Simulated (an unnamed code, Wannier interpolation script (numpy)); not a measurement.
# Strain and the Hall conductivities of Cs

Aim: follow the Hall conductivities of Cs as the cell is strained.

Calculated with the unnamed code; PBE, plane waves, spinors with spin–orbit coupling; Wannier interpolation.

### Step 1. The structure

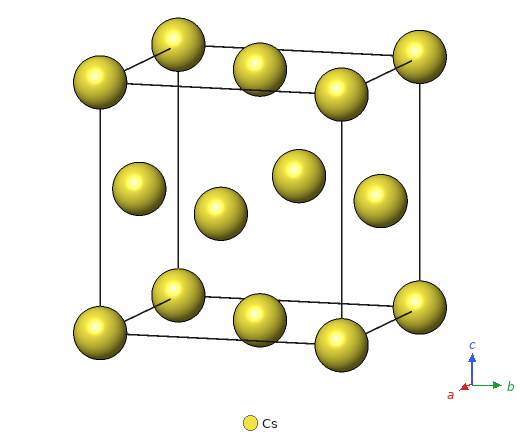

Start, viewed slightly off an axis; caesium yellow. This picture shows the conventional cell, with its axes. Some periodic images of atoms are drawn too.

The cell is taken from the Materials Project. This is not the structure that the element takes at ambient conditions.

### Step 2. The state with spin–orbit coupling, the unnamed code

Without spin–orbit coupling the spin Hall conductivity of a non-magnetic crystal vanishes, so the run uses two-component states. It also sets the energy scale for the windows of the Wannier step. A path through the zone is solved too, as a test for the model.

The input, input.yaml:

```yaml
crystal:
  lattice:
    - [0.0, 3.94833574, 3.94833574]
    - [3.94833574, 0.0, 3.94833574]
    - [3.94833574, 3.94833574, 0.0]
  atoms:
    - { symbol: Cs, position: [0.0, 0.0, 0.0] }
kpoints:
  mp_grid: { grid: [5, 5, 5] }
  band_path:
    path:
      - [0.0, 0.0, 0.0]
      - [0.5, 0.0, 0.5]
      - [0.625, 0.25, 0.625]
      - [0.375, 0.375, 0.75]
      - [0.0, 0.0, 0.0]
      - [0.5, 0.5, 0.5]
    npoints: 15
scf:
  occupations: { method: fermi_dirac, width: 0.05 }
  n_extra_bands: 9
  max_iter: 120
hamiltonian:
  xc: pbe
magnetization:
  noncollinear: true
  spin_orbit: true
output:
  write_bands: true
  eigenvalues: true
checkpoint:
  write: ck
```

Run with:

```bash
$ dft run input.yaml --threads 2 --pin off --max-ram 5120MiB --backend cpu --events-out ev --progress --plain --runs-dir out
```

Numbers of over 12 decimals in the logs are rounded to 6 here.

Log:

```text
scf.n_extra_bands = 9 over 9 filled bands (N_el = 9.0): the run solves 18 bands
Engine: dft, aarch64-unknown-linux-gnu
Pseudopotentials: kind: paw_fr
Pseudopotential: Cs, paw_fr, valence charge 9, recommended cutoff 420 eV (normal), Cs.paw#standard-fr
Functional definition: PBE
  parameter kappa = 0.804
  parameter beta = 0.066725
  exchange = pbe_x(kappa = kappa, mu = beta*pi^2/3)
[...]
k-point 0: bands = [... 5 lower, -8.1956, -8.1956, -8.1956, 0.3367, 0.3367, 4.3411, 4.3411, 4.3411, ... 5 higher]
  k-point 1: bands = [... 5 lower, -8.2266, -8.2015, -8.2015, 0.7147, 0.7147, 3.7624, 3.7624, 4.4301, ... 5 higher]
  k-point 2: bands = [... 5 lower, -8.2747, -8.2109, -8.2109, 1.6282, 1.6282, 2.9118, 2.9118, 4.2428, ... 5 higher]
  k-point 9: bands = [... 5 lower, -8.2767, -8.2444, -8.2444, 2.3674, 2.3674, 3.1215, 3.1215, 3.1811, ... 5 higher]
[key lines of the parts left out:]
SCF converged after 6 iterations
Magnetization: |M| = 0.0000 μB,  M = (+0.0000, +0.0000, +0.0000) μB
Free energy (F): -5675.041562 eV
Fermi energy:    1.983426 eV
```

Elapsed: 9.3 s, on 2 threads of Arm Neoverse V1, shared host; peak memory 0.45 GiB; 18 s of CPU time.

This step gave:

```
Fermi energy : 1.983 eV
```

The run, held to time reversal, converged; its Fermi energy lies at 1.98 eV on this program's zero.

### Step 3. Wannier functions

Hall sums need up to millions of k-points, far too many to solve directly. Wannier functions carry the Hamiltonian from a coarse mesh to any point. States in the frozen window are kept exactly on the mesh, and the wide outer window gives the s and p orbitals states to project on.

Trial orbitals: Cs 6s and Cs 6p (8 spinor functions). The windows are counted from the Fermi energy of the run before: outer to 23.0 eV above it, frozen to 1.9 eV.

input.yaml, the sections that differ from step 2:

```yaml
kpoints:
  mp_grid: { grid: [5, 5, 5] }
checkpoint:
  read: ck
output:
  wannier:
    kmesh: [3, 3, 3]
    projections: [{ species: Cs, l: s, shell: 6 }, { species: Cs, l: p, shell: 6 }]
    seedname: w
    disentanglement: { window: [0.19, 24.98], frozen_window: [0.19, 3.89] }
# crystal, scf, hamiltonian, magnetization: as in step 2
```

Log:

```text
Cs: the file doesn't list 6p, so it is added from the neutral free atom; the dataset's partial waves leave at most 4.1e-4 of an orbital's norm unspanned inside its sphere
[...]
Crystal: 1 atoms, lattice volume = 123.104 Å³
Basis set: ecut = 420 eV, 2421 PW (Γ)
Bands: 18, of which v1, the nominal top of the filled ones, is band 9 counted from 1 (8 counted from 0)
[...]
k-point 0: bands = [... 5 lower, -8.1956, -8.1956, -8.1956, 0.3367, 0.3367, 4.3411, 4.3411, 4.3411, ... 5 higher]
  k-point 1: bands = [... 5 lower, -8.2266, -8.2015, -8.2015, 0.7147, 0.7147, 3.7624, 3.7624, 4.4301, ... 5 higher]
  k-point 2: bands = [... 5 lower, -8.2747, -8.2109, -8.2109, 1.6282, 1.6282, 2.9118, 2.9118, 4.2428, ... 5 higher]
  k-point 9: bands = [... 5 lower, -8.2767, -8.2444, -8.2444, 2.3674, 2.3674, 3.1215, 3.1215, 3.1811, ... 5 higher]
[key lines of the parts left out:]
SCF converged after 2 iterations
Magnetization: |M| = 0.0000 μB,  M = (+0.0000, +0.0000, +0.0000) μB
Free energy (F): -5675.041562 eV
Fermi energy:    1.983427 eV
```

The job ended after 30 s (2 threads; peak memory 0.62 GiB; 58 s of CPU time).

The run wrote the overlaps, projections and energies for the next step.

### Step 4. Berry-phase sums

The spin Berry curvature peaks sharply where spin–orbit coupling splits states near the Fermi energy, so the sum is repeated on finer meshes, and a temperature smooths the occupation step.

A script picks the subspace from the projections, lowers the spread by a short descent, and takes spin and orbital operators from the orthonormalised projections. Pairs of states closer than 0.02 eV are damped in the spin and orbital sums (the key broadening serves the optics alone). Meshes are rounded to multiples of the Wannier mesh, and the results are averaged over the point group, which imposes its zeros and equalities. The tops of the windows are set anew from the energies on the Wannier mesh. 

The input, berry.in:

```
seed = w
model = projections
fermi_energy = 1.98343
temperature = 100
threads = 2
electrons = 1
meshes = 21 21 21  45 45 45  69 69 69
reduce_mesh = true
outer_window = 0.19 24.91
frozen_window = 0.19 4.26
subspace_iterations = 15
spread_steps = 150
start = atomic
broadening = 0.1
bands_file = bands.tsv
path = 0 0 0  0.5 0 0.5  0.625 0.25 0.625  0.375 0.375 0.75  0 0 0  0.5 0.5 0.5
check_window = 1.5
```

Run with:

```bash
$ python berry.py berry.in
```

Log:

```text
Wannier interpolation of Berry-phase quantities

 bands 102, functions 8, k-points 27 (3 3 3), neighbours 8
 states in the outer window: 84 to 92; frozen: 2 to 6
 subspace: Omega_I = 33.7236 A^2 after 15 iterations; least singular value of the projections 3.62e-08; spread descent 150 steps; share on the trial orbitals 0.6304
 total spread 113.9017 A^2
   n      centre (A)                     spread (A^2)
   1    0.0599    0.0015   -0.0420    10.9843
   2    0.0187   -0.0480   -0.0887    10.9539
   3   -0.1280   -0.5400   -0.0721    15.3393
   4    0.2964    0.4164    0.4727    14.9466
   5   -0.4233    0.2750   -0.2068    15.3206
   6    0.0775   -0.4456    0.0767    15.3202
[...]
sums are averaged over 96 operations of the point group (48 with time reversal)
 Fermi level of the model for 1 electrons at 100 K: 1.5654 eV (-418 meV from the typed one)

 bands on the path within 1.5 eV of the Fermi level: miss against the run's own, r.m.s. 259.8 meV, largest 1129 meV (468 levels)
 model ready after 2 s

 anomalous Hall conductivity at the Fermi level (S/cm)
   mesh            T = 0: yz          zx          xy    |  T: yz          zx          xy       seconds   points summed
   21   21   21          0.0         0.0         0.0  |         0.0         0.0         0.0       0.9      9261
   45   45   45          0.0         0.0         0.0  |         0.0         0.0         0.0       0.4      3240
   69   69   69          0.0         0.0         0.0  |         0.0         0.0         0.0       1.0      9828
 mesh 21 21 21: spin Hall z:xy x:yz y:zx      41.3      41.3      41.3; orbital     -58.8     -58.8     -58.8; Nernst   0.000   0.000   0.000
 mesh 45 45 45: spin Hall z:xy x:yz y:zx      26.3      26.3      26.3; orbital     -57.2     -57.2     -57.2; Nernst   0.000   0.000   0.000
 mesh 69 69 69: spin Hall z:xy x:yz y:zx      43.2      43.2      43.2; orbital     -53.7     -53.7     -53.7; Nernst   0.000   0.000   0.000
 largest part removed by the averaging on the shifted mesh 21 21 21 (noise of model and mesh): ahc 30, shc 142, ohc 67

 at the Fermi level, T = 100 K: states below 1.002, density of states 2.468 /eV a cell
[...]
plasma energies xx yy zz (eV):    3.059    3.059    3.059
[...]
spin Hall conductivity ((hbar/e) S/cm); rows current, columns field
   x         0.0        0.0        0.0
             0.0        0.0       43.2
             0.0      -43.2        0.0
   y         0.0        0.0      -43.2
             0.0        0.0        0.0
            43.2        0.0        0.0
   z         0.0       43.2        0.0
           -43.2        0.0        0.0
             0.0        0.0        0.0
 orbital (atom-centred) Hall conductivity ((hbar/e) S/cm); rows current, columns field
   x         0.0        0.0        0.0
             0.0        0.0      -53.7
             0.0       53.7        0.0
   y         0.0        0.0       53.7
             0.0        0.0        0.0
           -53.7        0.0        0.0
   z         0.0      -53.7        0.0
            53.7        0.0        0.0
             0.0        0.0        0.0
[...]
done after 5 s
```

The job ended after 5.1 s (2 threads; peak memory 0.22 GiB).

The model misses the run's bands near the Fermi energy by more than 50 meV r.m.s. or 400 meV, so its sums are not taken as properties.

Read from the output:

```yaml
least_singular_value_of_the_projections: 3.62e-8
miss_along_the_path_near_the_fermi_energy_r_m_s: 0.2598 eV
miss_along_the_path_near_the_fermi_energy_largest: 1.129 eV
```

### Step 5. The state with spin–orbit coupling, the unnamed code

The cell is changed (axial strain +0.080, counted from the unstrained cell), and the chain is run anew.

The cell differs from the one that the last finished run ended in (a 5.584 → 5.711 Å, b 5.584 → 5.711 Å, c 5.584 → 5.373 Å, α 60.0 → 61.9°, β 60.0 → 61.9°, γ 60.0 → 56.1°).

input.yaml, the sections that differ from step 3:

```yaml
crystal:
  lattice:
    - [0.0, 3.79928784, 4.2642026]
    - [3.79928784, 0.0, 4.2642026]
    - [3.79928784, 3.79928784, 0.0]
  atoms:
    - { symbol: Cs, position: [0.0, 0.0, 0.0] }
kpoints:
  mp_grid: { grid: [5, 5, 5] }
  band_path:
    path:
      - [0.0, 0.0, 0.0]
      - [0.0, 0.5, 0.5]
      - [0.25, 0.75, 0.5]
      - [0.0, 0.5, 0.0]
      - [0.0, 0.0, 0.0]
      - [0.5, 0.5, 0.0]
    npoints: 15
output:
  write_bands: true
  eigenvalues: true
checkpoint:
  write: ck
# scf, hamiltonian, magnetization: as in step 3
```

Run with:

```bash
$ dft run input.yaml --threads 2 --pin off --max-ram 5120MiB --backend cpu --events-out ev --progress --plain --runs-dir out
```

Log:

```text
[...]
Crystal: 1 atoms, lattice volume = 123.104 Å³
Basis set: ecut = 420 eV, 2415 PW (Γ)
Bands: 18, of which v1, the nominal top of the filled ones, is band 9 counted from 1 (8 counted from 0)
Symmetry: 16 space group operations + 16 with time reversal
[...]
k-points: 18 of 125
Projection manifold: j_resolved (fully-relativistic pseudo-atomic orbitals)
[...]
k-point 0: bands = [... 5 lower, -8.2002, -8.1961, -8.1961, 0.3376, 0.3376, 4.1358, 4.1358, 4.4938, ... 5 higher]
  k-point 1: bands = [... 5 lower, -8.2302, -8.2036, -8.2036, 0.7177, 0.7177, 3.7739, 3.7739, 4.2689, ... 5 higher]
  k-point 2: bands = [... 5 lower, -8.2800, -8.2122, -8.2122, 1.6362, 1.6362, 2.9206, 2.9206, 4.0317, ... 5 higher]
  k-point 17: bands = [... 5 lower, -8.2786, -8.2355, -8.2355, 2.3696, 2.3696, 2.8834, 2.8834, 3.1105, ... 5 higher]
[key lines of the parts left out:]
SCF converged after 6 iterations
Magnetization: |M| = 0.0000 μB,  M = (+0.0000, +0.0000, +0.0000) μB
Free energy (F): -5675.037893 eV
Fermi energy:    2.014498 eV
```

The job ended after 12 s (2 threads; peak memory 0.47 GiB; 23 s of CPU time).

This step gave:

| Item | Value |
| --- | --- |
| Fermi energy | 2.014 eV |

The run, held to time reversal, converged; its Fermi energy lies at 2.01 eV on this program's zero.

### Step 6. The Wannier set

The Wannier step is made anew for this run.

Trial orbitals: Cs 6s and Cs 6p (8 spinor functions). The windows are counted from the Fermi energy of the run before: outer to 23.0 eV above it, frozen to 1.5 eV.

input.yaml, the sections that differ from step 5:

```yaml
kpoints:
  mp_grid: { grid: [5, 5, 5] }
checkpoint:
  read: ck
output:
  wannier:
    kmesh: [3, 3, 3]
    projections: [{ species: Cs, l: s, shell: 6 }, { species: Cs, l: p, shell: 6 }]
    seedname: w
    disentanglement: { window: [0.19, 25.01], frozen_window: [0.19, 3.52] }
# crystal, scf, hamiltonian, magnetization: as in step 5
```

Log:

```text
[...]
Crystal: 1 atoms, lattice volume = 123.104 Å³
Basis set: ecut = 420 eV, 2415 PW (Γ)
Bands: 18, of which v1, the nominal top of the filled ones, is band 9 counted from 1 (8 counted from 0)
Symmetry: 16 space group operations + 16 with time reversal
[...]
k-points: 18 of 125
Projection manifold: j_resolved (fully-relativistic pseudo-atomic orbitals)
[...]
k-point 0: bands = [... 5 lower, -8.2002, -8.1961, -8.1961, 0.3376, 0.3376, 4.1359, 4.1359, 4.4938, ... 5 higher]
  k-point 1: bands = [... 5 lower, -8.2302, -8.2036, -8.2036, 0.7177, 0.7177, 3.7739, 3.7739, 4.2689, ... 5 higher]
  k-point 2: bands = [... 5 lower, -8.2800, -8.2122, -8.2122, 1.6362, 1.6362, 2.9206, 2.9206, 4.0317, ... 5 higher]
  k-point 17: bands = [... 5 lower, -8.2786, -8.2355, -8.2355, 2.3696, 2.3696, 2.8834, 2.8834, 3.1105, ... 5 higher]
[key lines of the parts left out:]
SCF converged after 2 iterations
Magnetization: |M| = 0.0000 μB,  M = (+0.0000, +0.0000, +0.0000) μB
Free energy (F): -5675.037893 eV
Fermi energy:    2.014498 eV
```

Elapsed: 45 s, on 2 threads; peak memory 0.64 GiB.

The run wrote the overlaps, projections and energies for the next step.

### Step 7. Interpolation on dense meshes

The script again builds its own model from the overlaps and sums it.

The input, berry.in:

```
seed = w
model = projections
fermi_energy = 2.01450
temperature = 100
threads = 2
electrons = 1
meshes = 21 21 21  45 45 45  69 69 69
reduce_mesh = true
outer_window = 0.19 24.22
frozen_window = 0.19 4.43
subspace_iterations = 15
spread_steps = 150
start = atomic
broadening = 0.2
bands_file = bands.tsv
path = 0 0 0  0 0.5 0.5  0.25 0.75 0.5  0 0.5 0  0 0 0  0.5 0.5 0
check_window = 1.5
```

Run with:

```bash
$ python berry.py berry.in
```

Log:

```text
Wannier interpolation of Berry-phase quantities

 bands 98, functions 8, k-points 27 (3 3 3), neighbours 10
 states in the outer window: 82 to 86; frozen: 4 to 6
 subspace: Omega_I = 32.3931 A^2 after 15 iterations; least singular value of the projections 2.90e-13; spread descent 150 steps; share on the trial orbitals 0.6031
 total spread 67.6902 A^2
   n      centre (A)                     spread (A^2)
   1   -0.5564    0.2884   -1.2040    10.9287
   2   -0.1479    1.1817   -1.2192    10.6251
   3   -0.1467   -1.0476    2.7294     8.3176
   4    0.5288    1.1738    1.9762     9.9323
   5    2.7594   -0.1962    0.0631     6.7661
   6    2.5781    0.9893    0.1215     7.0850
[...]
sums are averaged over 32 operations of the point group (16 with time reversal)
 Fermi level of the model for 1 electrons at 100 K: 1.7085 eV (-306 meV from the typed one)

 bands on the path within 1.5 eV of the Fermi level: miss against the run's own, r.m.s. 275.2 meV, largest 922 meV (476 levels)
 model ready after 3 s

 anomalous Hall conductivity at the Fermi level (S/cm)
   mesh            T = 0: yz          zx          xy    |  T: yz          zx          xy       seconds   points summed
   21   21   21          0.0         0.0         0.0  |         0.0         0.0         0.0       0.9      9261
   45   45   45          0.0         0.0         0.0  |         0.0         0.0         0.0       0.8      7776
   69   69   69          0.0         0.0         0.0  |         0.0         0.0         0.0       2.4     25272
 mesh 21 21 21: spin Hall z:xy x:yz y:zx     137.6      13.2     -36.3; orbital      46.8     -29.8      43.5; Nernst   0.000   0.000   0.000
 mesh 45 45 45: spin Hall z:xy x:yz y:zx     145.4     -24.1     -27.6; orbital      34.5     -27.9      64.0; Nernst   0.000   0.000   0.000
 mesh 69 69 69: spin Hall z:xy x:yz y:zx     150.0     -25.5     -27.9; orbital      32.5     -27.7      64.3; Nernst   0.000   0.000   0.000
 largest part removed by the averaging on the shifted mesh 21 21 21 (noise of model and mesh): ahc 160, shc 145, ohc 43

 at the Fermi level, T = 100 K: states below 1.001, density of states 1.619 /eV a cell
[...]
plasma energies xx yy zz (eV):    3.220    3.220    3.389
[...]
spin Hall conductivity ((hbar/e) S/cm); rows current, columns field
   x         0.0        0.0        0.0
             0.0        0.0      -25.5
             0.0       27.9        0.0
   y         0.0        0.0       25.5
             0.0        0.0        0.0
           -27.9        0.0        0.0
   z         0.0      150.0        0.0
          -150.0        0.0        0.0
             0.0        0.0        0.0
 orbital (atom-centred) Hall conductivity ((hbar/e) S/cm); rows current, columns field
   x         0.0        0.0        0.0
             0.0        0.0      -27.7
             0.0      -64.3        0.0
   y         0.0        0.0       27.7
             0.0        0.0        0.0
            64.3        0.0        0.0
   z         0.0       32.5        0.0
           -32.5        0.0        0.0
             0.0        0.0        0.0
[...]
done after 7 s
```

Run time: 7.3 s. Hardware: 2 threads; peak memory 0.24 GiB; 12 s of CPU time.

The model misses the run's bands near the Fermi energy by more than 50 meV r.m.s. or 400 meV, so its sums are not taken as properties.

This step gave:

```
least singular value of the projections            : 2.90e-13
miss along the path near the Fermi energy, r.m.s.  : 0.2752 eV
miss along the path near the Fermi energy, largest : 0.9224 eV
```

### Step 8. Self-consistent run, the unnamed code

The cell is changed (axial strain -0.040, counted from the unstrained cell), and the chain is run anew.

The cell differs from the one that the last finished run ended in (a 5.711 → 5.532 Å, b 5.711 → 5.532 Å, c 5.373 → 5.699 Å, α 61.9 → 59.0°, β 61.9 → 59.0°, γ 56.1 → 62.0°).

input.yaml, the sections that differ from step 6:

```yaml
crystal:
  lattice:
    - [0.0, 4.02975329, 3.79040231]
    - [4.02975329, 0.0, 3.79040231]
    - [4.02975329, 4.02975329, 0.0]
  atoms:
    - { symbol: Cs, position: [0.0, 0.0, 0.0] }
kpoints:
  mp_grid: { grid: [5, 5, 5] }
  band_path:
    path:
      - [0.0, 0.0, 0.0]
      - [0.0, 0.5, 0.5]
      - [0.25, 0.75, 0.5]
      - [0.0, 0.5, 0.0]
      - [0.0, 0.0, 0.0]
      - [0.5, 0.5, 0.0]
    npoints: 15
output:
  write_bands: true
  eigenvalues: true
checkpoint:
  write: ck
# scf, hamiltonian, magnetization: as in step 6
```

Run with:

```bash
$ dft run input.yaml --threads 2 --pin off --max-ram 5120MiB --backend cpu --events-out ev --progress --plain --runs-dir out
```

Log:

```text
[...]
Crystal: 1 atoms, lattice volume = 123.104 Å³
Basis set: ecut = 420 eV, 2421 PW (Γ)
Bands: 18, of which v1, the nominal top of the filled ones, is band 9 counted from 1 (8 counted from 0)
Symmetry: 16 space group operations + 16 with time reversal
[...]
k-points: 18 of 125
Projection manifold: j_resolved (fully-relativistic pseudo-atomic orbitals)
[...]
k-point 0: bands = [... 5 lower, -8.1966, -8.1953, -8.1953, 0.3368, 0.3368, 4.2904, 4.2904, 4.3160, ... 5 higher]
  k-point 1: bands = [... 5 lower, -8.2270, -8.2017, -8.2017, 0.7154, 0.7154, 3.7664, 3.7664, 4.3602, ... 5 higher]
  k-point 2: bands = [... 5 lower, -8.2755, -8.2111, -8.2111, 1.6303, 1.6303, 2.9142, 2.9142, 4.1336, ... 5 higher]
  k-point 17: bands = [... 5 lower, -8.2849, -8.2526, -8.2526, 2.5429, 2.5429, 2.8883, 2.8883, 3.4143, ... 5 higher]
[key lines of the parts left out:]
SCF converged after 6 iterations
Magnetization: |M| = 0.0000 μB,  M = (+0.0000, +0.0000, +0.0000) μB
Free energy (F): -5675.041163 eV
Fermi energy:    1.980930 eV
```

The job ended after 11 s (2 threads; peak memory 0.47 GiB).

This step gave:

```
Fermi energy : 1.981 eV
```

The run, held to time reversal, converged; its Fermi energy lies at 1.98 eV on this program's zero.

(Part 1 of 2 ends here.)

[Logs and program files are shortened in this print: banners, set-up blocks, solver, clock and traceback lines can be left out without a mark of their own.]

[Logs are printed without paths, hosts, clocks, repeated set-up lines and the standing remarks that a program may print on its own settings, such as how far it seeks lower states.]

[Hosts, paths, dates, database ids (printed as entryN), source tags and the programs' standing remarks are cut or masked in the printed files.]

[Where a cell is said to come from a database of computed structures, the database is the Materials Project.]

[Lattice constants of own cells that a recipe calls measured were typed without a cited source.]
